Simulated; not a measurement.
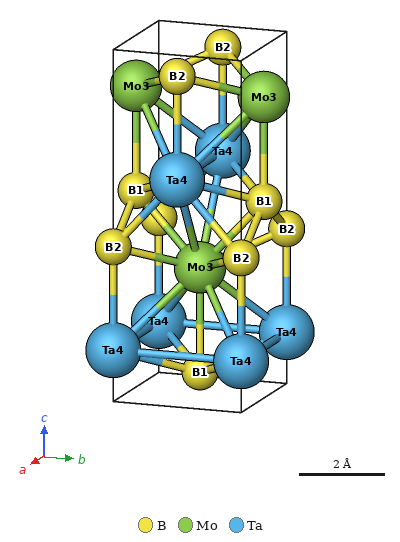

The structure (ball-and-stick view of the cell 2 times as large as that of the calculation, set on its symmetry axes, seen slightly off an axis; atoms are numbered from 1 in the order of the input).

TaMoB2: single-point calculation

- system: TaMoB2 (4 atoms in the cell)
- method: DFT PBEsol, spin-orbit coupling, plane waves, PAW

The structure derives from a Materials Project entry. It belongs to a series of runs on one base structure; here: spin-orbit coupling: topological invariants. Figures and captions count atoms from 1; the log counts them from 0 in places.

The input:
```yaml
crystal:
  lattice:
    - [3.1220469501, 0.0, 0.0]
    - [0.0, 1.6116044607, 4.2844538351]
    - [0.0, -1.6116044607, 4.2844538351]
  atoms:
    - { symbol: B, position: [0.5, 0.55863209, 0.55863209] }
    - { symbol: B, position: [0.0, 0.43971801, 0.43971801] }
    - { symbol: Mo, position: [0.5, 0.85565314, 0.85565314] }
    - { symbol: Ta, position: [0.0, 0.14599676, 0.14599676] }
basis:
  ecutwfc: 420
  ecutrho_ratio: 4
kpoints:
  mp_grid: { grid: [6, 6, 6] }
hamiltonian:
  xc: pbesol
scf:
  occupations: { method: gaussian, width: 0.05 }
output:
  forces: true
  stress: true
  eigenvalues: true
  populations: true
  topological_invariants: true
magnetization:
  noncollinear: true
  spin_orbit: true
```

Hardware: 8 threads of AMD EPYC (Zen 3), 32 GiB of memory available, shared host.

Launch command:
```bash
dft run input.yaml --threads 8 --pin off --max-ram 15360MiB --backend cpu --events-out ev --progress --plain --runs-dir out
```

Log:
```
band count auto-derived: 50 (N_el = 33.0; filled up to band 33; 42 without output.topological_invariants, output.pair_interaction, output.eigenstates.de_dk, output.active_space.bands or, under a hybrid functional, output.transmission)
Engine: dft, x86_64-unknown-linux-gnu
Pseudopotentials: kind: paw_fr
Pseudopotential: B, paw_fr, valence charge 3, recommended cutoff 420 eV (normal), B.paw#standard-fr
Pseudopotential: Mo, paw_fr, valence charge 14, recommended cutoff 420 eV (normal), Mo.paw#standard-fr
Pseudopotential: Ta, paw_fr, valence charge 13, recommended cutoff 420 eV (normal), Ta.paw#standard-fr
Functional definition: PBEsol
  exchange = pbesol_x
  correlation = pbesol_c
non-collinear run that drives no moment, with spin-orbit: no starting moment large enough to seed its density (crystal.atoms[].spin), no starting occupations that ask for one, no magnetisation constraint and no magnetic field, so the semilocal B_xc is pinned to zero
Crystal: 4 atoms, lattice volume = 43.114 Å³
Basis set: ecut = 420 eV, 841 PW (Γ), exchange–correlation on 48×64×64 points (8 copies of the dense FFT grid, shifted against one another)
Bands: 50, of which v1, the nominal top of the filled ones, is band 33 counted from 1 (32 counted from 0)
Symmetry: 4 space group operations + 4 with time reversal
Magnetic group: BNS 38.188 (UNI 286), of the structure as read, at distance tolerance 3.5e-5 Å
k-points: 52 of 216 (time reversal used)
Projection manifold: j_resolved (fully-relativistic pseudo-atomic orbitals)
Non-local potential: B, projectors of the file, l = 0: 2, l = 1: 4, l = 2: 2
Non-local potential: Mo, projectors of the file, l = 0: 3, l = 1: 4, l = 2: 4, l = 3: 2
Non-local potential: Ta, projectors of the file, l = 0: 3, l = 1: 4, l = 2: 4, l = 3: 2
PAW form: soft (Blöchl's): semilocal exchange-correlation on the pseudo side does not see the compensation charge
PAW frozen core: B, regenerated for the run's functional, and the local potential with it (the file was generated under x = pbe(κ = 0.804, μ = 0.2195149727645171), c = pbe(β = 0.06672455060314922))
PAW frozen core: Mo, regenerated for the run's functional, and the local potential with it (the file was generated under x = pbe(κ = 0.804, μ = 0.2195149727645171), c = pbe(β = 0.06672455060314922))
PAW frozen core: Ta, regenerated for the run's functional, and the local potential with it (the file was generated under x = pbe(κ = 0.804, μ = 0.2195149727645171), c = pbe(β = 0.06672455060314922))
PAW one-centre angular grid: B, 110 points (default); XC on 64 Gauss nodes
PAW one-centre angular grid: Mo, 590 points (default); XC on 64 Gauss nodes
PAW one-centre angular grid: Ta, 590 points (default); XC on 64 Gauss nodes
Initial density: superposition of atomic densities (chi_scale 0.1, normalization cell, long waves kept (reshape's long-wave potential 0.00 eV rms))
Initial wavefunctions: pseudopotential atomic-orbital guess
Functional: x = pbesol(κ = 0.804, μ = 0.12345679012345678), c = pbesol(β = 0.046)
SCF iter   1: F=—  HF=-15041.433891 eV  |F-HF|=—  |Δ(HF+E_count)|=         —  Δρ=1.74e-1  dr2=2.94e1  dr2_m=0.00e0 (ungated)  ethr=3.10e-3  |M|=0.00e0 ∫|m|=0.00e0 μB  |m|>n=0.0e0 m-floor=0.0e0 τ_xc=0.0e0  β_m=0.30  ⟨swp⟩=5.8  Hψ=11829  notcnv=0  defer=132
preconditioner: auto → Kerker (q_TF=auto, 2.609 Å⁻¹)  [metal: Δε(μ)=0.041 eV  Ē_g=9.863 eV  σ=0.050 eV  W_gap=0.44  n_scr=12 (ndim 8)  ℏωp=23.3 eV  f_vac=0.000  D(μ)=1.06/eV (n_scr^D=8)]
spin=Noncollinear: Kerker preconditioning applied to the charge; magnetization (m_x, m_y, m_z) channels mix plain (no charge-response kernel on spin).
SCF iter   2: F=—  HF=-15037.146603 eV  |F-HF|=—  |Δ(HF+E_count)|=    4.29e0  Δρ=9.70e-2  dr2=8.82e0  dr2_m=0.00e0 (ungated)  ethr=3.10e-3  |M|=0.00e0 ∫|m|=0.00e0 μB  |m|>n=0.0e0 m-floor=0.0e0 τ_xc=0.0e0  β_m=0.48  ⟨swp⟩=2.9  Hψ=5041  notcnv=0  defer=520
SCF iter   3: F=—  HF=-15035.503486 eV  |F-HF|=—  |Δ(HF+E_count)|=    1.64e0  Δρ=2.81e-2  dr2=4.14e-1  dr2_m=0.00e0 (ungated)  ethr=3.10e-3  |M|=0.00e0 ∫|m|=0.00e0 μB  |m|>n=0.0e0 m-floor=0.0e0 τ_xc=0.0e0  β_m=0.74  ⟨swp⟩=3.6  Hψ=5411  notcnv=0  defer=524
SCF iter   4: F=—  HF=-15035.527785 eV  |F-HF|=—  |Δ(HF+E_count)|=   2.43e-2  Δρ=2.32e-2  dr2=4.90e-1  dr2_m=0.00e0 (ungated)  ethr=1.25e-3  |M|=0.00e0 ∫|m|=0.00e0 μB  |m|>n=0.0e0 m-floor=0.0e0 τ_xc=0.0e0  β_m=0.63  ⟨swp⟩=2.7  Hψ=4730  notcnv=0  defer=522
SCF iter   5: F=—  HF=-15035.467242 eV  |F-HF|=—  |Δ(HF+E_count)|=   6.05e-2  Δρ=1.21e-2  dr2=1.30e-1  dr2_m=0.00e0 (ungated)  ethr=1.25e-3  |M|=0.00e0 ∫|m|=0.00e0 μB  |m|>n=0.0e0 m-floor=0.0e0 τ_xc=0.0e0  β_m=0.78  ⟨swp⟩=2.0  Hψ=2554  notcnv=0  defer=520
SCF iter   6: F=—  HF=-15035.447725 eV  |F-HF|=—  |Δ(HF+E_count)|=   1.95e-2  Δρ=3.60e-3  dr2=1.15e-2  dr2_m=0.00e0 (ungated)  ethr=3.93e-4  |M|=0.00e0 ∫|m|=0.00e0 μB  |m|>n=0.0e0 m-floor=0.0e0 τ_xc=0.0e0  β_m=0.89  ⟨swp⟩=2.0  Hψ=2778  notcnv=0  defer=520
SCF iter   7: F=—  HF=-15035.446018 eV  |F-HF|=—  |Δ(HF+E_count)|=   1.71e-3  Δρ=5.24e-4  dr2=2.39e-4  dr2_m=0.00e0 (ungated)  ethr=3.49e-5  |M|=0.00e0 ∫|m|=0.00e0 μB  |m|>n=0.0e0 m-floor=0.0e0 τ_xc=0.0e0  β_m=0.95  ⟨swp⟩=2.0  Hψ=2603  notcnv=0  defer=520
SCF iter   8: F=—  HF=-15035.446002 eV  |F-HF|=—  |Δ(HF+E_count)|=   1.55e-5  Δρ=4.41e-5  dr2=1.34e-6  dr2_m=0.00e0 (ungated)  ethr=7.24e-7  |M|=0.00e0 ∫|m|=0.00e0 μB  |m|>n=0.0e0 m-floor=0.0e0 τ_xc=0.0e0  β_m=0.97  ⟨swp⟩=2.0  Hψ=2853  notcnv=0  defer=520
SCF iter   9: F=—  HF=-15035.446004 eV  |F-HF|=—  |Δ(HF+E_count)|=   1.62e-6  Δρ=8.44e-6  dr2=3.87e-8  dr2_m=0.00e0 (ungated)  ethr=3.03e-10  |M|=0.00e0 ∫|m|=0.00e0 μB  |m|>n=0.0e0 m-floor=0.0e0 τ_xc=0.0e0  β_m=0.99  ⟨swp⟩=10.3  Hψ=15440  notcnv=0
SCF iter  10: F=-15035.446004 eV  HF=-15035.446004 eV  |F-HF|=3.37e-10  |Δ(HF+E_count)|=   8.25e-9  Δρ=1.18e-6  dr2=4.93e-10  dr2_m=0.00e0 (ungated)  ethr=1.17e-10  |M|=0.00e0 ∫|m|=0.00e0 μB  |m|>n=0.0e0 m-floor=0.0e0 τ_xc=0.0e0  ⟨swp⟩=2.0  Hψ=6467  notcnv=0
Converged-ψ floor refinement (derivative, response, wavefunction or occupation consumer): ⟨swp⟩=6.3  Hψ=17446  notcnv=0
SCF 1 converged in 10 iterations: F = -15035.446004 eV  dr2 = 4.93e-10
  greatest PAW one-centre occupation: 1.000 electrons in one spin orbital (limit 2), on the Ta atom at site 3 (counted from 0), in its partial waves of l = 0
```

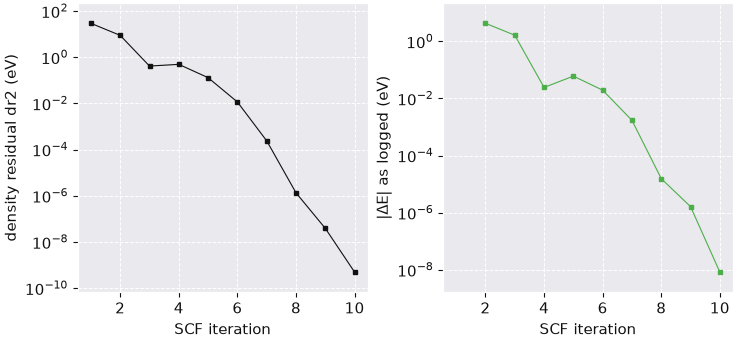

Convergence of the self-consistent field: density residual dr2 and size of the energy change against the SCF iteration. The residual falls almost steadily, with no more than small rises.

```
NSCF: frozen V_eff on 36 k-points
SCF converged after 10 iterations
Magnetization: |M| = 0.0000 μB,  M = (+0.0000, +0.0000, +0.0000) μB
Absolute magnetization: 0.0000 μB (∫|m|)
  site 0: m = (+0.0000, +0.0000, +0.0000) μB, |m| = 0.0000 μB  (R = 0.77 Å)
  site 1: m = (+0.0000, +0.0000, +0.0000) μB, |m| = 0.0000 μB  (R = 0.77 Å)
  site 2: m = (+0.0000, +0.0000, +0.0000) μB, |m| = 0.0000 μB  (R = 0.97 Å)
  site 3: m = (+0.0000, +0.0000, +0.0000) μB, |m| = 0.0000 μB  (R = 0.98 Å)
Free energy (F): -15035.446004 eV
Harris-Foulkes:  -15035.446004 eV  (|F-HF|=3.37e-10)
Internal energy: -15035.443556 eV  (E = F + TS)
E sigma→0 (E₀):  -15035.444780 eV
Entropy (-TS):   -0.002447 eV (-0.612 meV/atom)
Fermi energy:    19.523980 eV
--- Per-component energies (eV) ---
  E_band       = -118.636004
  E_kinetic    = 908.363567
  E_local      = -1397.359971  (includes V_loc(G=0)·N_el)
  E_nonlocal   = 179.838384
  E_hartree    = 484.299018
  E_xc         = -466.071019
  E_vxc        = -512.233789  (∫ρ·V_xc dr)
  E_paw        = -11587.554431  (= ΣΔE_a)
  E_vpaw       = -265.842729  (= ΣTr[D̂ρ^β])
  E_aug_tail   = 0.000190  (compensation charges beyond the density's cutoff)
  E_ewald      = -3157.417443
  E_core_change = 0.458149  (= ΣΔE_core)
  E_smearing   = -0.002447  (= −TS)
  E_closure    = 0.000000  (closes the sum)
  Σ components = -15035.446004   (vs F -15035.446004, Δ=0.00e0)
--- Forces (eV/Å), atoms counted from 1 ---
  atom   1  B     -0.00000000     0.00000000     0.05345212
  atom   2  B      0.00000000    -0.00000000    -0.09458451
  atom   3  Mo    -0.00000000     0.00000000     0.02330528
  atom   4  Ta     0.00000000    -0.00000000     0.01782222
  max |Σ_I F_I| component: 4.89e-6 eV/Å
--- Stress (GPa, compression-positive) ---
       -4.410118       0.000000      -0.000000
        0.000000      -3.270643       0.000000
       -0.000000       0.000000      -6.310447
  P = ⅓ Tr σ = -4.6637 GPa (-46.637 kbar)
--- Band table (eV; the first three rows and the last of 52) ---
  k-point 0: bands = ["-48.1905", "-48.1905", "-41.6825", "-41.6825", "-21.1407", "-21.1407", "-17.4929", "-17.4929", "-15.0920", "-15.0920", "-14.9618", "-14.9618", "-12.4636", "-12.4636", "-12.3135", "-12.3135", "6.6833", "6.6833", "11.6767", "11.6767", "14.9633", "14.9633", "15.5071", "15.5071", "15.6353", "15.6353", "15.8584", "15.8584", "17.7022", "17.7022", "18.9383", "18.9383", "19.4223", "19.4223", "19.6956", "19.6956", "21.2666", "21.2666", "22.0136", "22.0136", "22.5540", "22.5540", "24.0504", "24.0504", "24.3784", "24.3784", "27.0664", "27.0664", "27.3478", "27.3478"]
  k-point 1: bands = ["-48.1874", "-48.1874", "-41.6786", "-41.6785", "-21.1514", "-21.1506", "-17.5126", "-17.5111", "-15.1084", "-15.0980", "-14.9786", "-14.9732", "-12.5295", "-12.4808", "-12.3457", "-12.3257", "7.1279", "7.1778", "11.9942", "12.0195", "13.6238", "13.6433", "15.2582", "15.3167", "15.7565", "15.7749", "16.9559", "17.1893", "18.0954", "18.0967", "18.1829", "18.2311", "18.7976", "18.9114", "19.2588", "19.2669", "20.6956", "20.7158", "22.9567", "23.0596", "23.1043", "23.1106", "23.7168", "23.7454", "25.2044", "25.2947", "26.2964", "26.4595", "26.8262", "27.0052"]
  k-point 2: bands = ["-48.1811", "-48.1811", "-41.6707", "-41.6707", "-21.1726", "-21.1718", "-17.5522", "-17.5510", "-15.1552", "-15.1452", "-14.9799", "-14.9724", "-12.6335", "-12.5850", "-12.3618", "-12.3429", "8.1123", "8.1876", "12.0171", "12.0276", "13.4698", "13.4984", "15.1001", "15.1044", "15.2802", "15.4252", "16.7560", "16.9914", "17.6204", "17.6299", "18.1508", "18.1587", "19.0656", "19.0872", "19.4709", "19.4805", "20.4536", "20.4679", "22.3435", "22.4574", "22.9994", "23.1157", "24.3758", "24.3993", "24.8387", "24.9285", "25.7678", "25.8268", "27.5838", "27.6369"]
  k-point 51: bands = ["-48.1722", "-48.1722", "-41.6594", "-41.6594", "-21.2008", "-21.2008", "-17.5941", "-17.5941", "-15.1703", "-15.1703", "-15.0305", "-15.0305", "-12.6266", "-12.6266", "-12.4024", "-12.4024", "9.9182", "9.9182", "10.1273", "10.1273", "14.4950", "14.4950", "14.8608", "14.8608", "16.1363", "16.1363", "16.6993", "16.6993", "16.9233", "16.9233", "17.4091", "17.4091", "18.5112", "18.5112", "19.6689", "19.6689", "19.9275", "19.9275", "20.5085", "20.5085", "21.6825", "21.6825", "23.8980", "23.8980", "28.0793", "28.0793", "29.1183", "29.1183", "29.2583", "29.2583"]
--- Löwdin populations: 4 sites ---
  site symbol       q [e]
     0      B      3.5030
     1      B      3.4660
     2     Mo     13.5832
     3     Ta     12.3370
  spilling = 0.003356 (of n_electrons = 33.000000)
--- Topological invariants of the lowest 33 bands, as many as the electrons (of this functional, at the state reached) ---
  no Z2 indices: the filled and the empty bands touch
  bands 33 and 34 are not found separated in these cells of the mesh, within one of each symmetry-equivalent set of those that the search began with, neighbours on one line: 30
    smallest gap kept 0 eV, known to 1.0e-4 eV, at k = (0.0000, 0.0000, 1.0000) in reciprocal vectors, cells: 30
  smallest direct gap kept (no minimum is searched for): 0 eV, known to 1.0e-4 eV, at k = (0.0000, 0.0000, 0.0000) in reciprocal vectors
  plane       ν
  k1 = 0      –   in a cell that reaches it, or an image of one, bands 33 and 34 touch: smallest gap kept 0 eV, known to 1.0e-4 eV, at k = (0.0000, 0.0000, 0.0000) in reciprocal vectors
  k1 = 1/2    –   in a cell that reaches it, or an image of one, bands 33 and 34 touch: smallest gap kept 0 eV, known to 1.0e-4 eV, at k = (0.5000, 0.1667, 0.1667) in reciprocal vectors
  k2 = 0      –   in a cell that reaches it, or an image of one, bands 33 and 34 touch: smallest gap kept 0 eV, known to 1.0e-4 eV, at k = (0.0000, 0.0000, 0.0000) in reciprocal vectors
  k2 = 1/2    –   in a cell that reaches it, or an image of one, bands 33 and 34 touch: smallest gap kept 0 eV, known to 1.0e-4 eV, at k = (0.0000, 0.5000, 0.5000) in reciprocal vectors
  k3 = 0      –   in a cell that reaches it, or an image of one, bands 33 and 34 touch: smallest gap kept 0 eV, known to 1.0e-4 eV, at k = (0.0000, 0.0000, 0.0000) in reciprocal vectors
  k3 = 1/2    –   in a cell that reaches it, or an image of one, bands 33 and 34 touch: smallest gap kept 0 eV, known to 1.0e-4 eV, at k = (0.0000, 0.5000, 0.5000) in reciprocal vectors
```

File populations.tsv:
```
# site	symbol	l	j	q
# orbitals = lowdin
# n_electrons = 33.000000
# spilling = 0.003356
0	B	0_2S	0.5	0.816283
0	B	1_2P	0.5	0.900556
0	B	1_2P	1.5	1.786149
1	B	0_2S	0.5	0.816623
1	B	1_2P	0.5	0.887543
1	B	1_2P	1.5	1.761857
2	Mo	0_4S	0.5	1.934573
2	Mo	0_5S	0.5	0.445713
2	Mo	1_4P	0.5	1.994881
2	Mo	1_4P	1.5	3.987603
2	Mo	2_4D	1.5	2.177001
2	Mo	2_4D	2.5	3.043435
3	Ta	0_5S	0.5	1.922646
3	Ta	0_6S	0.5	0.499683
3	Ta	1_5P	0.5	1.995350
3	Ta	1_5P	1.5	3.985376
3	Ta	2_5D	1.5	1.672493
3	Ta	2_5D	2.5	2.261496
```

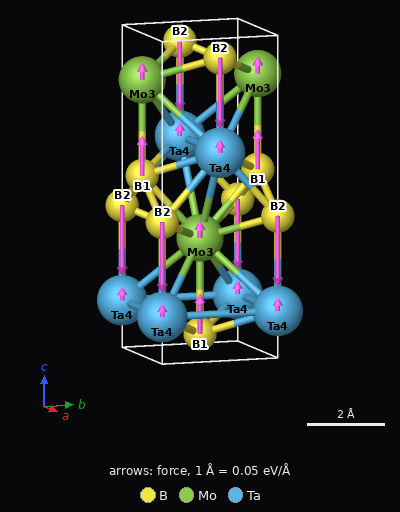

Forces on the atoms as pink arrows (ball-and-stick view of the cell 2 times as large as that of the calculation, set on its symmetry axes, seen slightly off an axis; atoms are numbered from 1 in the order of the input). The largest act on B2 (0.09 eV/Å); B1 (0.05 eV/Å). The geometry is not a stationary point of this energy.

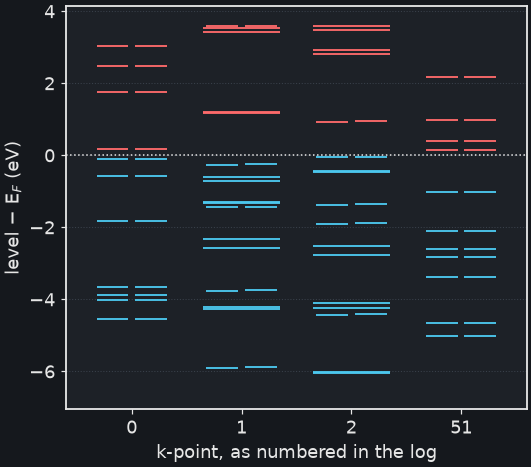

Kohn–Sham levels near the Fermi level (dotted) at the few k-points that the log prints; levels within 0.02 eV of each other stand side by side. The system is metallic on the full mesh.

Results in brief:

| quantity | value |
| --- | --- |
| outcome | converged |
| space group (tolerance 0.01 Å) | Amm2 (38) |
| electrons treated | 33 |
| free energy | −15035.4460 eV |
| Fermi energy | 19.524 eV |
| gap on the k-point mesh | none (metallic) |
| net moment of the cell | 0.00 μB |
| integrated absolute moment | 0.00 μB |
| pressure | −4.66 GPa |
| largest force (length of the vector) | 0.095 eV/Å |
| wall time | 9.6 min (CPU time 69 min) |
| peak memory | 2.1 GiB |
